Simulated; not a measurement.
## Molecular dynamics, with input and output: CH$_{6}$FNSSi

- system: CH$_{6}$FNSSi, SMILES CN[SiH](F)S
- method: UKS BLYP-d4/6-31G*

The geometry comes from this level: PBE0-D4/def2-TZVP. Figures and captions count atoms from 1; the log counts them from 0 in places.

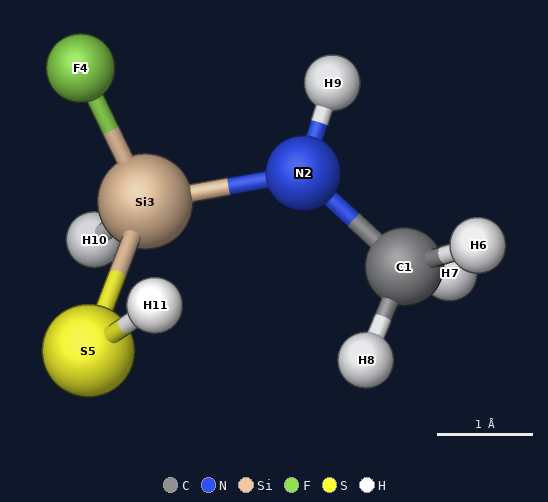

The input geometry (ball-and-stick view, seen at a tilt; atoms are numbered from 1 in the order of the input).

### Input file
```yaml
crystal:
  periodic: [false, false, false]
  atoms:
    - {symbol: C, position_ang: [-0.543466, -0.751725, 1.228149]}
    - {symbol: N, position_ang: [0.140599, 0.387900, 0.655727]}
    - {symbol: Si, position_ang: [0.867984, 0.473436, -0.871930]}
    - {symbol: F, position_ang: [1.250501, 2.015044, -1.042315]}
    - {symbol: S, position_ang: [-0.439981, -0.242756, -2.380064]}
    - {symbol: H, position_ang: [-1.443168, -0.440910, 1.766980]}
    - {symbol: H, position_ang: [0.087255, -1.324808, 1.917142]}
    - {symbol: H, position_ang: [-0.859382, -1.425558, 0.429446]}
    - {symbol: H, position_ang: [0.386763, 1.105205, 1.319838]}
    - {symbol: H, position_ang: [2.119359, -0.287693, -1.094624]}
    - {symbol: H, position_ang: [-1.501162, 0.434764, -1.907746]}
basis:
  gaussian: {orbitals: "6-31G*"}
magnetization: {spin_polarized: true, initial_magnetization: 0}
hamiltonian: {xc: {name: BLYP}, dispersion: d4}
md: {timestep: 2 fs, n_steps: 20, ensemble: nvt_langevin, temperature: 1000, initial_velocities: maxwell_boltzmann, friction: 0.01, seed: 282}
```

Run on 4 threads of AMD EPYC, 23 GiB of memory available, shared host.

Run as:
```bash
dft run in.yaml --threads 4 --pin off --events-out ev --progress --plain --max-ram 10444MiB
```

### The program's output
```
Functional definition: BLYP
  name "BLYP"
  cite "Becke, Phys. Rev. A 38, 3098 (1988) doi:10.1103/PhysRevA.38.3098"
  cite "Lee, Yang & Parr, Phys. Rev. B 37, 785 (1988) doi:10.1103/PhysRevB.37.785"
  parameter beta = 0.0042
  parameter a = 0.04918
  parameter b = 0.132
  parameter c = 0.2533
  parameter d = 0.349
  exchange = b88_x(beta = beta)
  correlation = lyp_c(a = a, b = b, c = c, d = d)
1159 factors; their error is unknown
mean field evaluation 1: about -24044.5550 eV, gradient 5.0e1 eV
mean field evaluation 2: about -24015.7630 eV, gradient 9.0e1 eV
mean field evaluation 4: about -24054.5118 eV, gradient 6.7e0 eV
mean field evaluation 8: about -24054.6915 eV, gradient 1.5e-1 eV
mean field evaluation 16: about -24054.6077 eV, gradient 2.5e-4 eV
mean field -24054.60765622 eV, -883.9905265674 hartree, gradient 1.8e-5 eV, S^2 0.000000; 0 other end points of the search recorded, 0 dependent functions left out
the calculation of the forces begins
reference -24054.60798850 eV, -883.9905387783 hartree; 29, 29 occupied and 66, 66 virtual orbitals, 1159 factors
md step     0: t =     0.00 fs  T =   909.1 K  F+E_penalty+E_count = -24055.16984829 eV  E_kin = 1.292600 eV  (31 SCF iters)
these checks for a lower state are left out or cut short: starts, cluster_reference, orbital_swaps, neighbouring_geometries, increment
1159 factors; their error is unknown
mean field -24054.32321886 eV, -883.9800736873 hartree, gradient 2.1e-5 eV, S^2 0.000000; 0 other end points of the search recorded, 0 dependent functions left out
[... from here on the field's lines of each further geometry are left out, up to the last ...]
md step     1: t =     2.00 fs  T =   782.0 K  F+E_penalty+E_count = -24054.88723767 eV  E_kin = 1.111861 eV  (31 SCF iters, 7 dispersion substeps)
md step     2: t =     4.00 fs  T =   644.6 K  F+E_penalty+E_count = -24054.64624105 eV  E_kin = 0.916527 eV  (31 SCF iters, 7 dispersion substeps)
md step     3: t =     6.00 fs  T =   554.5 K  F+E_penalty+E_count = -24054.62448326 eV  E_kin = 0.788471 eV  (30 SCF iters, 7 dispersion substeps)
md step     4: t =     8.00 fs  T =   433.3 K  F+E_penalty+E_count = -24054.46382641 eV  E_kin = 0.616075 eV  (31 SCF iters, 7 dispersion substeps)
md step     5: t =    10.00 fs  T =   549.3 K  F+E_penalty+E_count = -24054.60267671 eV  E_kin = 0.780970 eV  (31 SCF iters, 7 dispersion substeps)
md step     6: t =    12.00 fs  T =   523.8 K  F+E_penalty+E_count = -24054.56818527 eV  E_kin = 0.744708 eV  (31 SCF iters, 7 dispersion substeps)
md step     7: t =    14.00 fs  T =   481.3 K  F+E_penalty+E_count = -24054.50317846 eV  E_kin = 0.684372 eV  (31 SCF iters, 7 dispersion substeps)
md step     8: t =    16.00 fs  T =   509.1 K  F+E_penalty+E_count = -24054.40898041 eV  E_kin = 0.723855 eV  (31 SCF iters, 7 dispersion substeps)
md step     9: t =    18.00 fs  T =   564.7 K  F+E_penalty+E_count = -24054.65320239 eV  E_kin = 0.802871 eV  (31 SCF iters, 7 dispersion substeps)
md step    10: t =    20.00 fs  T =   409.7 K  F+E_penalty+E_count = -24054.40116454 eV  E_kin = 0.582537 eV  (31 SCF iters, 7 dispersion substeps)
md step    11: t =    22.00 fs  T =   448.8 K  F+E_penalty+E_count = -24054.47907002 eV  E_kin = 0.638124 eV  (32 SCF iters, 7 dispersion substeps)
md step    12: t =    24.00 fs  T =   481.2 K  F+E_penalty+E_count = -24054.57827969 eV  E_kin = 0.684167 eV  (31 SCF iters, 7 dispersion substeps)
md step    13: t =    26.00 fs  T =   498.8 K  F+E_penalty+E_count = -24054.45869297 eV  E_kin = 0.709259 eV  (31 SCF iters, 7 dispersion substeps)
md step    14: t =    28.00 fs  T =   544.5 K  F+E_penalty+E_count = -24054.56993414 eV  E_kin = 0.774166 eV  (31 SCF iters, 7 dispersion substeps)
md step    15: t =    30.00 fs  T =   414.9 K  F+E_penalty+E_count = -24054.33897297 eV  E_kin = 0.589972 eV  (31 SCF iters, 7 dispersion substeps)
md step    16: t =    32.00 fs  T =   554.4 K  F+E_penalty+E_count = -24054.55575291 eV  E_kin = 0.788278 eV  (31 SCF iters, 7 dispersion substeps)
md step    17: t =    34.00 fs  T =   686.2 K  F+E_penalty+E_count = -24054.60117949 eV  E_kin = 0.975659 eV  (31 SCF iters, 7 dispersion substeps)
md step    18: t =    36.00 fs  T =   659.3 K  F+E_penalty+E_count = -24054.54204755 eV  E_kin = 0.937487 eV  (30 SCF iters, 7 dispersion substeps)
md step    19: t =    38.00 fs  T =   575.2 K  F+E_penalty+E_count = -24054.40386885 eV  E_kin = 0.817879 eV  (31 SCF iters, 7 dispersion substeps)
the calculation of the forces begins
reference -24053.92079663 eV, -883.9652849430 hartree; 29, 29 occupied and 66, 66 virtual orbitals, 1159 factors
1159 factors; their error is unknown
mean field evaluation 160: about -24054.0080 eV, gradient 2.0e-1 eV
mean field -24053.92046098 eV, -883.9652726081 hartree, gradient 3.2e-5 eV, S^2 0.000000; 1 other end points of the search recorded, 0 dependent functions left out
the calculation of the forces begins
reference -24053.92079663 eV, -883.9652849430 hartree; 29, 29 occupied and 66, 66 virtual orbitals, 1159 factors
md step    20: t =    40.00 fs  T =   615.4 K  F+E_penalty+E_count = -24054.46149691 eV  E_kin = 0.874982 eV  (32 SCF iters, 7 dispersion substeps)
```

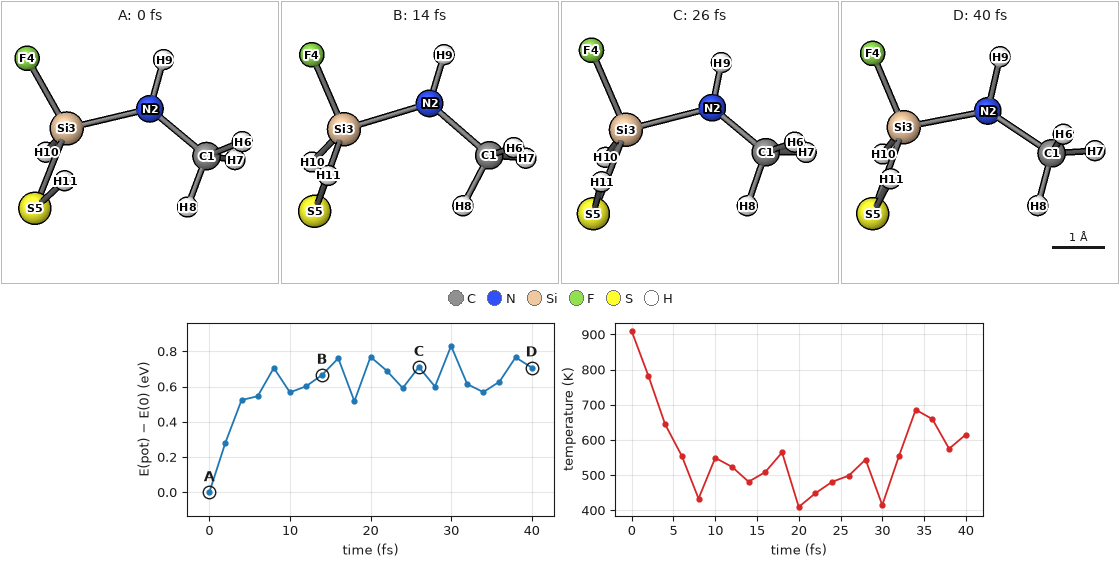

Frames of the molecular dynamics (ball-and-stick, seen at a tilt) above the curves, on which the letters mark them. The trajectory kept here has 21 frames over 40 fs. The temperature starts at 909 K, ranges from 410 to 909 K and averages 535 K over the second half. The potential energy ends 0.708 eV above its first value. After an unweighted best fit of the last frame on the first, the root-mean-square displacement is 0.25 Å, and N2 has moved furthest (0.42 Å).

```
Total energy: -24054.46183256 eV, -883.9851676466 hartree
Atom 0 at    -0.730006    -0.571108     1.402848 Å, force     0.613248     2.342584    -0.289005 eV/Å
Atom 1 at     0.415907     0.275845     0.729056 Å, force    -2.355867     1.678288     4.309934 eV/Å
Atom 2 at     0.853658     0.464341    -0.880237 Å, force     0.778357    -2.668290    -1.009418 eV/Å
Atom 3 at     1.318428     1.981667    -0.927183 Å, force     0.297736     1.431998    -0.582209 eV/Å
Atom 4 at    -0.583945    -0.302941    -2.397589 Å, force    -0.054788     1.119282     0.622970 eV/Å
Atom 5 at    -1.633368     0.143456     1.485512 Å, force     1.030296    -1.167713     0.447785 eV/Å
Atom 6 at    -0.394535    -1.052566     2.361470 Å, force    -0.212299     0.774285    -0.445858 eV/Å
Atom 7 at    -1.016337    -1.357046     0.748746 Å, force    -0.260828    -0.958236    -0.985239 eV/Å
Atom 8 at     0.383375     1.266155     1.274682 Å, force     0.363613    -2.582129    -1.544260 eV/Å
Atom 9 at     2.059790    -0.468113    -1.102274 Å, force    -0.491831     0.586182    -0.315015 eV/Å
Atom 10 at    -1.523628     0.688947    -2.112258 Å, force     0.292365    -0.556250    -0.209685 eV/Å
Dipole moment:    -0.349798     0.098879     0.450063 e Å
```

### Trajectory as extended XYZ (Å, eV, eV/Å), 9 of the 21 frames kept, from step=0 to step=20
```
11
Properties=species:S:1:pos:R:3:forces:R:3 step=0 time_fs=0.0 energy=-24055.16985 temperature=909.1
C    -0.5435   -0.7517    1.2281   -0.1903  -0.2671   0.1697
N     0.1406    0.3879    0.6557   -0.1942   0.0702  -0.0231
Si    0.8680    0.4734   -0.8719    0.4350  -0.5790  -0.1420
F     1.2505    2.0150   -1.0423    0.2564   1.1007  -0.1254
S    -0.4400   -0.2428   -2.3801   -0.0092  -0.4399  -0.5322
H    -1.4432   -0.4409    1.7670   -0.3133   0.0805   0.2024
H     0.0873   -1.3248    1.9171    0.1932  -0.2204   0.2522
H    -0.8594   -1.4256    0.4294   -0.0972  -0.2074  -0.2301
H     0.3868    1.1052    1.3198    0.1470   0.4215   0.3936
H     2.1194   -0.2877   -1.0946    0.2006  -0.1753  -0.0845
H    -1.5012    0.4348   -1.9077   -0.4280   0.2163   0.1194
11
Properties=species:S:1:pos:R:3:forces:R:3 step=2 time_fs=4.0 energy=-24054.64624 temperature=644.6
C    -0.5693   -0.7343    1.2498    0.8999  -1.0506  -0.3471
N     0.1792    0.4324    0.6567    0.0557  -0.0858   2.5865
Si    0.8874    0.4734   -0.8943    1.2750  -3.0979  -0.3002
F     1.2438    1.9859   -1.0159    0.8083   2.5807  -0.5019
S    -0.4672   -0.2515   -2.3781   -1.1359   0.7449   0.2340
H    -1.4569   -0.3591    1.7338   -0.9247   0.2026   0.0368
H    -0.0756   -1.3788    2.0837    0.1018   1.0110  -1.2334
H    -0.8282   -1.4533    0.4001    0.0651   0.8355   0.9635
H     0.5063    1.1422    1.4090   -0.5503  -1.3472  -1.5897
H     2.2357   -0.4188   -1.2877   -1.3948   1.0003   0.5674
H    -1.5219    0.6041   -1.9467    0.8000  -0.7934  -0.4159
11
Properties=species:S:1:pos:R:3:forces:R:3 step=5 time_fs=10.0 energy=-24054.60268 temperature=549.3
C    -0.6114   -0.7170    1.2857   -0.5826   3.5489  -0.5444
N     0.2258    0.4756    0.6878    0.0719  -1.4162   1.6880
Si    0.9248    0.4529   -0.9129   -0.6171  -2.1987   0.2547
F     1.2477    1.9868   -0.9855    0.9372   2.1808  -0.6881
S    -0.5049   -0.2628   -2.3802    1.1886  -0.9190  -0.1932
H    -1.5825   -0.2529    1.6433    0.6881  -0.5296  -0.2469
H    -0.2173   -1.3106    2.0805    1.0630  -0.3152   0.8443
H    -0.8135   -1.3337    0.4517   -0.4815  -1.0048  -1.0804
H     0.6717    1.1117    1.4205   -0.6740  -1.0120  -1.1299
H     2.0784   -0.4197   -1.4643   -0.2031   0.5501   0.7299
H    -1.4192    0.6233   -2.1123   -1.3905   1.1157   0.3660
11
Properties=species:S:1:pos:R:3:forces:R:3 step=8 time_fs=16.0 energy=-24054.40898 temperature=509.1
C    -0.6487   -0.6392    1.3011    1.8011   0.1912  -1.3775
N     0.2613    0.4732    0.7316   -3.1034  -4.8218  -3.9364
Si    0.9302    0.4071   -0.9034   -2.1391   1.9677   0.8904
F     1.2726    2.0315   -0.9695    0.3993  -0.8777  -0.5427
S    -0.5361   -0.2793   -2.3936   -0.7646   1.3388   0.5713
H    -1.6590   -0.3170    1.5361   -0.1605   0.6719   0.8742
H    -0.0921   -1.2076    2.0952   -0.7981   0.3136  -0.3163
H    -0.8637   -1.2943    0.4341    0.3966  -0.2823   0.2632
H     0.6863    1.0215    1.3512    2.2340   3.0526   3.5314
H     1.9493   -0.4229   -1.4784    1.3448  -0.5169   0.1723
H    -1.4958    0.7616   -2.1917    0.7898  -1.0370  -0.1298
11
Properties=species:S:1:pos:R:3:forces:R:3 step=10 time_fs=20.0 energy=-24054.40116 temperature=409.7
C    -0.6401   -0.5935    1.3005   -1.3396   0.9066  -1.4198
N     0.2646    0.4372    0.7371    0.8997   1.1594   0.9017
Si    0.9147    0.3920   -0.8837    0.2814   1.5711  -0.4011
F     1.2916    2.0637   -0.9636    0.0431  -2.0976  -0.4142
S    -0.5626   -0.2823   -2.3995    1.0043  -0.3109   0.4054
H    -1.7283   -0.2644    1.5822    1.8631   0.0168   0.1589
H    -0.0747   -1.1001    2.0332    0.0604  -0.9492   1.6634
H    -0.8445   -1.3059    0.4928    0.0890  -0.2758  -0.1454
H     0.7983    1.0859    1.4643   -1.4590  -1.6400  -1.8046
H     2.1174   -0.5522   -1.4219   -0.8855   1.0378   0.8297
H    -1.4571    0.6984   -2.2815   -0.5569   0.5819   0.2260
11
Properties=species:S:1:pos:R:3:forces:R:3 step=12 time_fs=24.0 energy=-24054.57828 temperature=481.2
C    -0.6282   -0.5496    1.2937    1.7894  -3.6219   0.8988
N     0.2743    0.4006    0.7587    0.4919   0.4368  -2.4617
Si    0.9117    0.3905   -0.8741    0.1324   1.7126  -0.0448
F     1.3053    2.0772   -0.9625   -0.1195  -2.4878  -0.2992
S    -0.5839   -0.2905   -2.4050    0.7272   0.1889   0.5036
H    -1.5743   -0.2120    1.6451   -1.1437   0.7904   0.4194
H    -0.0748   -1.1165    2.1571   -1.1424   0.6043  -0.8510
H    -0.8070   -1.3638    0.5245   -0.1105   0.7090   0.5796
H     0.7621    1.0086    1.3852    0.2295   0.5985   0.7221
H     2.1443   -0.5733   -1.2267   -0.9707   1.0306   0.2893
H    -1.5163    0.7041   -2.3377    0.1164   0.0385   0.2440
11
Properties=species:S:1:pos:R:3:forces:R:3 step=15 time_fs=30.0 energy=-24054.33897 temperature=414.9
C    -0.5982   -0.5507    1.3162   -3.4359   0.9001   1.4663
N     0.3194    0.3404    0.7448    2.3636   2.8233   0.9918
Si    0.9018    0.4043   -0.8749   -2.0559   3.0498   0.4209
F     1.3278    2.0610   -0.9459   -0.2728  -2.0684  -0.3735
S    -0.5951   -0.3019   -2.4119    0.2049   0.8886   0.6493
H    -1.6015   -0.0114    1.6640    1.2293  -0.7676  -0.8078
H    -0.3410   -1.0661    2.2216    1.0808  -0.3960   0.9387
H    -0.8747   -1.3310    0.6345   -0.3413  -0.5343  -0.8577
H     0.7790    1.1222    1.4074   -1.4419  -2.1094  -1.6704
H     2.0060   -0.4344   -0.9410    1.9003  -1.1779  -0.8614
H    -1.5761    0.6978   -2.2694    0.7689  -0.6081   0.1037
11
Properties=species:S:1:pos:R:3:forces:R:3 step=18 time_fs=36.0 energy=-24054.54205 temperature=659.3
C    -0.6685   -0.5585    1.3713    2.0346  -1.8342  -0.0814
N     0.3915    0.3104    0.7240   -1.8777  -1.6273   2.0999
Si    0.8690    0.4447   -0.8733    1.5260  -1.2776  -0.8675
F     1.3270    2.0125   -0.9293   -0.0691  -0.1281  -0.5373
S    -0.5945   -0.3062   -2.4046    1.3052  -0.1672   0.4227
H    -1.5177    0.0204    1.5182   -1.9842   1.3719   0.7524
H    -0.3979   -1.1168    2.3841    0.0253   1.1980  -1.7818
H    -1.0005   -1.3352    0.6574    0.3633  -0.0384   0.0606
H     0.5195    1.1171    1.2981    0.3276   1.0168   0.4466
H     2.1490   -0.4997   -0.9440   -0.9926   0.8554  -0.7014
H    -1.5017    0.6395   -2.1807   -0.6584   0.6306   0.1871
11
Properties=species:S:1:pos:R:3:forces:R:3 step=20 time_fs=40.0 energy=-24054.46150 temperature=615.4
C    -0.7300   -0.5711    1.4028    0.6132   2.3426  -0.2890
N     0.4159    0.2758    0.7291   -2.3559   1.6783   4.3099
Si    0.8537    0.4643   -0.8802    0.7784  -2.6683  -1.0094
F     1.3184    1.9817   -0.9272    0.2977   1.4320  -0.5822
S    -0.5839   -0.3029   -2.3976   -0.0548   1.1193   0.6230
H    -1.6334    0.1435    1.4855    1.0303  -1.1677   0.4478
H    -0.3945   -1.0526    2.3615   -0.2123   0.7743  -0.4459
H    -1.0163   -1.3570    0.7487   -0.2608  -0.9582  -0.9852
H     0.3834    1.2662    1.2747    0.3636  -2.5821  -1.5443
H     2.0598   -0.4681   -1.1023   -0.4918   0.5862  -0.3150
H    -1.5236    0.6889   -2.1123    0.2924  -0.5563  -0.2097
```

### Summary

| quantity | value |
| --- | --- |
| outcome | finished |
| mean temperature over the second half | 535 K |
| trajectory | 20 steps, 40 fs |
| ensemble | nvt_langevin |
| temperature in the input | 1000 K |
| time step | 2 fs |
| potential energy (last step) | −24054.4618 eV |
| mean-field energy (last step) | −24053.9208 eV |
| dispersion energy (last step) | −0.5410 eV |
| SCF solution under orbital rotations (last step) | stable |
| largest force (length of the vector) (last step) | 5.191 eV/Å |
| dipole moment (last step) | 2.78 D |
| wall time | 28 s (CPU time 1.7 min) |
| peak memory | 0.46 GiB |

### Remarks

So short a trajectory is not equilibrated. The logged temperature at the start can lie below the typed one, since it is counted over all degrees of freedom. The temperature stays far from the 1000 K of the thermostat over the second half: the run isn't equilibrated.
